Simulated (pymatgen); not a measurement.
# Site occupancy in a powder pattern: P for N in KCNSe

KCNSe (space group P2₁/c, No. 14); a = 4.604 Å, b = 7.751 Å, c = 12.035 Å and β = 100.3° (computed by DFT). Kinematic patterns for X-rays of 0.6887 Å, with 10 %, 20 % and 40 % of the N atoms replaced at random by P. Each pattern is scaled to its strongest line.

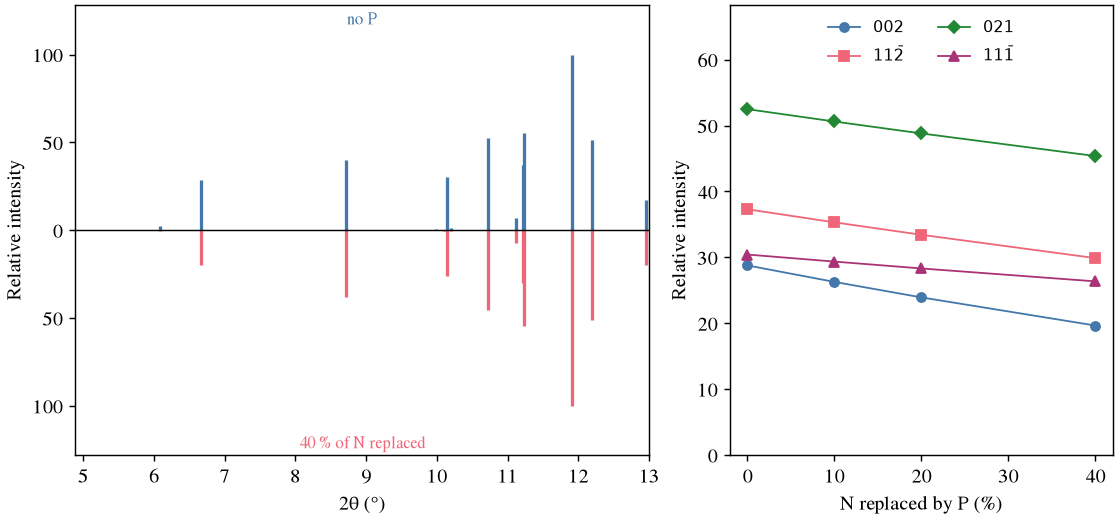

(002) at 6.67° changes most, from 29 % of the strongest line to 20 %. P has 15 electrons, N 7, so the site scatters X-rays more strongly, and lines in which it adds to or cancels the other atoms grow or fade. The cell was kept fixed, so the lines stay where they are; in a real solid solution the lattice constants would change too and shift them. The run says nothing on whether this crystal structure is the stable one.

Run times and hardware (pymatgen, X-ray powder pattern, KCSeN): 4 runs, 1.2 s each, on 1 thread of Arm Neoverse V2, shared host.
